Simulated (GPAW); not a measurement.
# X-ray absorption near the B K edge of AgB₂, by direction of the field

AgB₂, hexagonal, space group P6/mmm (No. 191), with a = 3.000 Å and c = 3.240 Å. Nearest to the absorbing atom are three B at 1.73 Å. GPAW gave the spectrum, with PBE and dipole transitions into the empty bands. One of the 27 atoms of the repeated cell carries a core hole, and the excited electron sits in the lowest empty state. The lines are broadened by a Gaussian of 0.9 eV full width that widens to 3.5 eV at 25 eV.

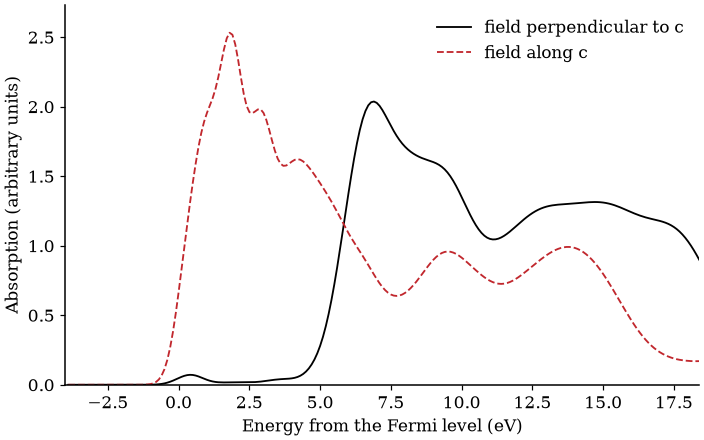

The highest maximum belongs to the field along c, at 1.8 eV; the curve for the field perpendicular to c peaks at 6.9 eV with 80 % of that height. Over the first 5 eV nearly all of the absorption needs the field along c. At a K edge the field picks out the empty p states that point along it, so the difference shows how these are oriented. The curves are means over the equivalent atoms of the cell. The holes repeat every 6.1 Å, close enough that they may still act on each other.

Unless a measurement is named, the values are calculated.

Run times and hardware (GPAW, PBE, AgB2, cutoff 430 eV), all on 4 MPI ranks of Arm Neoverse V2, shared host:

| run | atoms | k-mesh | spectrum's k-mesh | empty bands | core hole | wall time |
| --- | --- | --- | --- | --- | --- | --- |
| SCF | 3 | 9×9×8 | – | – | – | 4.3 s |
| core-level spectrum | 27 | 4×4×4 | 5×5×5 | 138 | XCH | 12 min |
